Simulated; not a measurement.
# Au: thermal expansion from first principles

Gold (Au) in the cubic space group Fm3̄m, a = 4.103 Å. Computed with PBE+D3(BJ) phonons in the quasi-harmonic approximation.

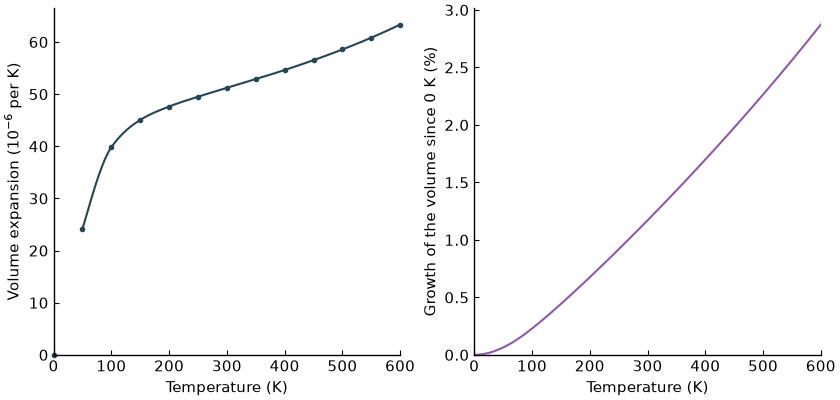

At 300 K the volume grows by 51.2 × 10⁻⁶ per kelvin, which is 17.1 × 10⁻⁶ for a length. From 0 to 600 K the volume grows by 2.87 % in all. These are quasi-harmonic values: phonons at several volumes, no other anharmonic effects.

Measured cost of this study's runs, whether or not they are used above (unnamed code, PBE+D3(BJ), Au, 1 atom, k-mesh 20×20×20), all on 8 threads of Arm Neoverse V1, shared host:

| run | cutoff | q-mesh | wall time |
| --- | --- | --- | --- |
| cell relaxation | 420 eV | – | 2.6 s |
| DFPT phonons and thermal expansion | 487.2 eV | 4×4×4 | 19 min |
